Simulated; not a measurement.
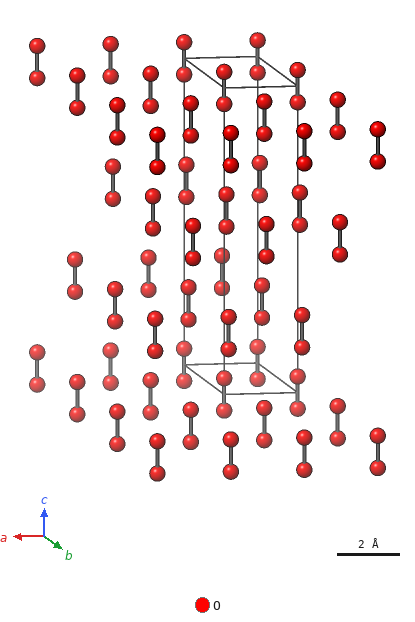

The structure as given in the input (ball-and-stick view of the cell 3 times as large as that of the calculation, set on its symmetry axes, repeated 3 × 3 × 1, seen at an oblique angle).

O: single-point calculation

O (R-3m, 2 atoms in the cell), computed with DFT, LDA, all-electron LAPW, scalar-relativistic; levels and slopes on a fine mesh, independent-particle optical spectra, no spin polarisation.

The structure derives from an entry of the Crystallography Open Database. Figures and captions count atoms from 1; the log counts them from 0 in places.

## The input
```yaml
crystal:
  lattice:
    - [1.1963647448, 0.69072150746, 3.78828396719]
    - [-1.1963647448, 0.69072150746, 3.78828396719]
    - [0.0, -1.38144301492, 3.78828396719]
  atoms:
    - { symbol: O, position: [0.052549083704, 0.052549083704, 0.052549083704] }
    - { symbol: O, position: [0.947450916296, 0.947450916296, 0.947450916296] }
kpoints:
  mp_grid: { grid: [14, 14, 14] }
scf:
  occupations: { method: fermi_dirac, width: 0.08 }
hamiltonian:
  xc: lda
  pseudopotentials: { kind: all_electron, lapw: { basis_error: 0.001 } }
output:
  forces: true
  stress: true
  eigenvalues: true
  eigenstates:
    nscf_kmesh: { grid: [24, 24, 24] }
    de_dk: true
    e_range: [-14, 14]
  optics:
    e_range: [0, 25]
    de: 0.2
    sigma: 0.1
    bands: { spectra_wanted_up_to: 25 }
    nscf_kmesh: { grid: [24, 24, 24] }
    drude_damping: 0.2
checkpoint:
  write: ck
  write_wavefunctions: false
```

Launch command:
```bash
dft run input.yaml --threads 1 --pin off --max-ram 3072MiB --backend cpu --events-out ev --progress --plain --runs-dir out
```

## Output
```
LAPW: plane waves up to 15.472 Å⁻¹, error target 1.0e-3 eV per atom; small_component_spin mean_spin; O in spheres of 0.597 Å, 8 of its electrons in bands, Dirac shells [] (how accurate: hamiltonian.pseudopotentials.lapw.basis_error, Limitations)
Engine: dft, aarch64-unknown-linux-gnu
Pseudopotentials: kind: all_electron
Pseudopotential: O, LAPW, valence charge 8, lapw/all_electron/scalar/gaussian/O, Koelling and Harmon's equation, gaussian nucleus
Functional definition: SPW92
  exchange = slater_x
  correlation = pw_c
Crystal: 2 atoms, lattice volume = 18.783 Å³
Basis set: ecut = 912.0702584799342 eV, 1171 PW (Γ), FFT grids on a1−a3, a2−a3, a3, exchange–correlation at level 2
Bands: 12, of which v1, the nominal top of the filled ones, is band 8 counted from 1 (7 counted from 0)
Symmetry: 12 space group operations
Space group: R-3m (ITA 166), of the structure as read, at distance tolerance 2.7e-5 Å
k-points: 288 of 2744
Non-local potential: O, projectors of the file, none
Initial density: superposition of atomic densities (chi_scale 0.1, normalization cell)
Initial wavefunctions: plane waves of lowest kinetic energy (no species holds an atomic orbital)
Functional: x = slater, c = lda
iter 1 solved again at ethr=3.09e-3 eV; its pass at ethr=1.00e-1 eV (dr2=4.94e-1 eV) is discarded
SCF iter   1: F=—  HF=-4067.479990 eV  |F-HF|=—  |Δ(HF+E_count)|=         —  Δρ=6.54e-2  dr2=4.82e-1  ethr=3.09e-3  ⟨swp⟩=2.0  Hψ=23601  notcnv=0
preconditioner: auto → LDOS  [metal: Δε(μ)=0.012 eV  Ē_g=21.057 eV  σ=0.080 eV  W_gap=0.04  n_scr=2 (ndim 8)  ℏωp=29.7 eV  f_vac=0.077  D(μ)=0.63/eV (n_scr^D=2)  β→1.0]
SCF iter   2: F=—  HF=-4067.256944 eV  |F-HF|=—  |Δ(HF+E_count)|=   2.23e-1  Δρ=2.95e-2  dr2=8.12e-2  ethr=3.01e-3  ⟨swp⟩=3.0  Hψ=11518  notcnv=0
iter 3 solved again at ethr=5.70e-6 eV; its pass at ethr=5.07e-4 eV (dr2=9.12e-4 eV) is discarded
SCF iter   3: F=—  HF=-4067.214698 eV  |F-HF|=—  |Δ(HF+E_count)|=   4.22e-2  Δρ=3.45e-3  dr2=9.11e-4  ethr=5.70e-6  ⟨swp⟩=2.0  Hψ=17499  notcnv=0
SCF iter   4: F=—  HF=-4067.214443 eV  |F-HF|=—  |Δ(HF+E_count)|=         —  Δρ=3.99e-4  dr2=8.40e-6  ethr=5.70e-6  ⟨swp⟩=3.0  Hψ=8700  notcnv=0
the basis was enlarged: its passes take 46.2 KiB over the memory plan, 1 of 1 planned eigensolver slots
SCF iter   5: F=—  HF=-4067.214443 eV  |F-HF|=—  |Δ(HF+E_count)|=   1.65e-7  Δρ=3.56e-5  dr2=4.59e-8  ethr=5.25e-8  ⟨swp⟩=3.0  Hψ=8799  notcnv=0
SCF iter   6: F=—  HF=-4067.214443 eV  |F-HF|=—  |Δ(HF+E_count)|=   3.57e-8  Δρ=3.69e-6  dr2=6.66e-10  ethr=2.87e-10  ⟨swp⟩=3.5  Hψ=8309  notcnv=0
SCF iter   7: F=-4067.214443 eV  HF=-4067.214443 eV  |F-HF|=8.59e-11  |Δ(HF+E_count)|=  9.40e-10  Δρ=3.66e-7  dr2=9.81e-12  ethr=4.16e-12  ⟨swp⟩=3.1  Hψ=8524  notcnv=0
SCF 1 converged in 7 iterations: F = -4067.214443 eV  dr2 = 9.81e-12
NSCF: frozen V_eff on 1313 k-points
NSCF: frozen V_eff on 1313 k-points
SCF converged after 7 iterations
Free energy (F): -4067.214443 eV
Harris-Foulkes:  -4067.214443 eV  (|F-HF|=8.59e-11)
Internal energy: -4067.200865 eV  (E = F + TS)
E sigma→0 (E₀):  -4067.207654 eV
Entropy (-TS):   -0.013579 eV (-6.789 meV/atom)
Fermi energy:    4.431697 eV
--- Per-component energies (eV) ---
  E_band       = -2082.345358
  E_kinetic    = 4053.635757
  E_xc         = -434.090878
  E_electrostatic = -7686.745744  (all electrons and nuclei)
  E_smearing   = -0.013579  (= −TS)
  E_closure    = 0.000000  (closes the sum)
  E_atoms      = -4055.928987  (free atoms, spherical and without spin; not in F)
  Σ components = -4067.214443   (vs F -4067.214443, Δ=0.00e0)
  Basis errors (estimates in eV, not in F): energy 5.3e-4 per atom: plane waves 5.2e-4 (3.4e-4 summed), levels above the bands 1.0e-95, relativity 2.4e-8, radial functions 1.5e-5, core shells 0.0e0; eigenvalues (radial functions only) 2.1e-6; not estimated: angular momenta, meshes, grids; target (lapw.basis_error) 1.0e-3; muffin-tin radii O 0.597 Å
--- Forces (eV/Å), atoms counted from 1 ---
  atom   1  O      0.00000000     0.00000000     0.28009331
  atom   2  O      0.00000000    -0.00000000    -0.28009331
  max |Σ_I F_I| component: 1.45e-18 eV/Å
--- Stress (GPa, compression-positive) ---
       -0.096198       0.000000       0.000000
        0.000000      -0.096198       0.000000
        0.000000       0.000000       2.895723
  P = ⅓ Tr σ = 0.9011 GPa (9.011 kbar)
--- Band table (eV; the first three rows and the last of 288) ---
  k-point 0: bands = ["-500.9640", "-500.9613", "-24.0048", "-10.6402", "-5.3431", "-0.6616", "-0.6616", "6.0587", "6.0587", "15.4310", "15.4428", "16.6639"]
  k-point 1: bands = ["-500.9640", "-500.9613", "-23.9436", "-10.5710", "-5.2954", "-0.9087", "-0.7179", "5.8519", "6.0125", "15.1879", "15.7770", "16.9893"]
  k-point 2: bands = ["-500.9640", "-500.9613", "-23.7684", "-10.3701", "-5.1753", "-1.5526", "-0.8729", "5.2800", "5.8847", "15.0065", "16.2093", "17.8731"]
  k-point 287: bands = ["-500.9640", "-500.9613", "-23.9553", "-11.4694", "-3.7231", "-0.6853", "-0.6853", "6.1172", "6.1172", "10.6543", "16.2554", "18.9354"]
--- Fermi surface from the table of eigenstates, both spin states counted (twice the sheets' area in a run without spin) ---
  How far the three rows differ hints at the mesh's error and does not bound it.
  reading                E - E_F (eV)   area (Å⁻²)  resistivity times mean free path along x, y, z (Ω·m²), under one mean free path over the surface
  by tetrahedra                0.0084       33.440  6.1253e-16  6.1253e-16  6.0977e-14
  by the states' slopes        0.0079       33.118  6.1854e-16  6.1854e-16  6.0802e-14
  on every second point        0.0100       33.253  6.1616e-16  6.1616e-16  5.7910e-14
```

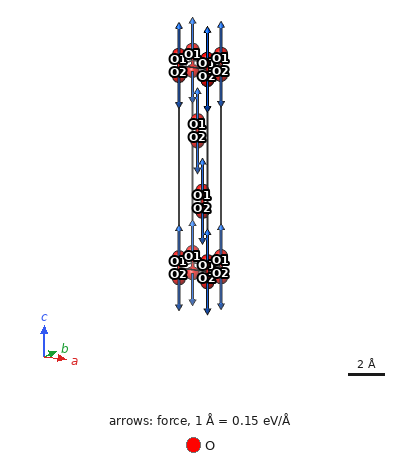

Forces on the atoms as blue arrows (ball-and-stick view of the cell 3 times as large as that of the calculation, set on its symmetry axes, seen slightly off an axis; atoms are numbered from 1 in the order of the input). The largest act on O1, O2 (0.28 eV/Å). The geometry is not a stationary point of this energy.

## Results in brief

| quantity | value |
| --- | --- |
| outcome | converged |
| space group (tolerance 0.01 Å) | R-3m (166) |
| electrons in bands (core shells apart) | 16 |
| free energy | −4067.2144 eV |
| Fermi energy | 4.432 eV |
| pressure | 0.90 GPa |
| largest force (length of the vector) | 0.280 eV/Å |
| hardware | 1 thread of Arm Neoverse V2, 112 GiB of memory available, shared host |
| wall time | 14 min |
| peak memory | 1.6 GiB |

The program warns: the optical spectrum is taken on partly filled bands.
